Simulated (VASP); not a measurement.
# GaN: energy above the lowest point, EXX against volume, fitted and tested on a withheld row

System: GaN, 1 Ga and 1 N in the cell, space group F-43m. From the study “GaN: exact exchange and RPA correlation”.

Method: exact exchange and RPA correlation on LDA orbitals, beside r2SCAN, beside HSE06; plane waves and PAW (VASP 6.6.1). LDA puts the volume 3.8 % below EXX+RPA, at roughly 1/196 of its cost. r2SCAN puts the volume 0.72 % below EXX+RPA, at roughly 1/50 of its cost. HSE06 puts the volume 1.4 % below EXX+RPA, at roughly 1/4 of its cost. Exact exchange and correlation are taken on one coarse mesh and aren't self-consistent; the correlation energy is extrapolated in the response cutoff by the program, which at the first volume adds -1352 meV an atom to the value at the highest cutoff and varies with the volume; a small fit error says nothing about that part. NBANDS follows the largest plane-wave count of any k point, which rises in steps with the volume.

The table, with one value held back:

```tsv
volume (Å³/atom)	energy above the lowest point, EXX (meV/atom)
10.528	45.83
10.986	?
11.329	0.00
11.673	7.81
12.13	38.08
```

Fit the rows given and predict the energy above the lowest point, EXX at volume = 10.986 Å³/atom.

**Law.** Energy against volume follows the Birch–Murnaghan form, which is a polynomial in the Eulerian strain: second order (which fixes B′ at 4), a parabola in t = (V/11.329)^(−2/3) − 1. In symbols, E = c0 + c1 t + c2 t², with energy above the lowest point, EXX in meV/atom.

**Fit.** Least squares on 4 rows gives c0 = 0.03366, c1 = -22.5529 and c2 = 18694.2.

```tsv
volume (Å³/atom)	t	computed	fit	computed − fit
10.528	0.0501	45.83	45.826	0.004
11.329	0	0.00	0.034	-0.034
11.673	-0.019744	7.81	7.767	0.043
12.13	-0.044522	38.08	38.094	-0.014
```

The slope vanishes at t = 6.03e-4, so the minimum lies at V = 11.329 × (1 + t)^(−3/2) = 11.32 Å³/atom. There B = V d²E/dV² = (4/9)(1 + t)² (d²E/dt²) / V = 235 GPa.

**Prediction.** At volume = 10.986 Å³/atom, t = 0.020708, so the law predicts 7.583 meV/atom. The computed value is 7.59 meV/atom, within one unit of its last digit of the prediction. The row lies between fitted rows, so this is an interpolation.

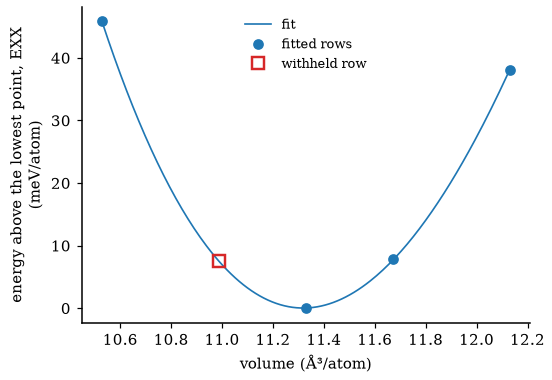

The rows, the fitted law and the withheld row.

Measured cost of this study's runs, whether or not they are used above (VASP, LDA, GaN, 2 atoms, k-mesh 6×6×6, cutoff 470 eV), all on 4 MPI ranks of Intel Xeon 6975P-C (Granite Rapids), shared host:

| run | bands | screening cutoff | runs | wall time |
| --- | --- | --- | --- | --- |
| SCF | – | – | 8 | 1.2 to 2.2 s each |
| empty bands | – | – | 5 | 3.4 to 5 s each |
| ALGO = ACFDT | 528 | 200 eV | 2 | 5.2 to 5.6 min each |
| ALGO = ACFDT | 544 | 200 eV | 1 | 5.8 min |
| ALGO = ACFDT | 548 | 200 eV | 1 | 6.3 min |
| ALGO = ACFDT | 568 | 200 eV | 1 | 4.2 min |

Each time is that of one step. Some steps read the files of earlier runs, which need not all be listed here.

[Lines on the potential files, build, host, timing and source positions are cut from VASP's logs without a mark.]

[Logs are printed without paths, hosts, clocks, repeated set-up lines and the standing remarks that a program may print on its own settings, such as how far it seeks lower states.]

[Hosts, paths, dates, database ids (printed as entryN), source tags and the programs' standing remarks are cut or masked in the printed files.]

[Pressures printed for these runs are not shown converged in the cutoff: they can be off by several GPa and have the wrong sign.]
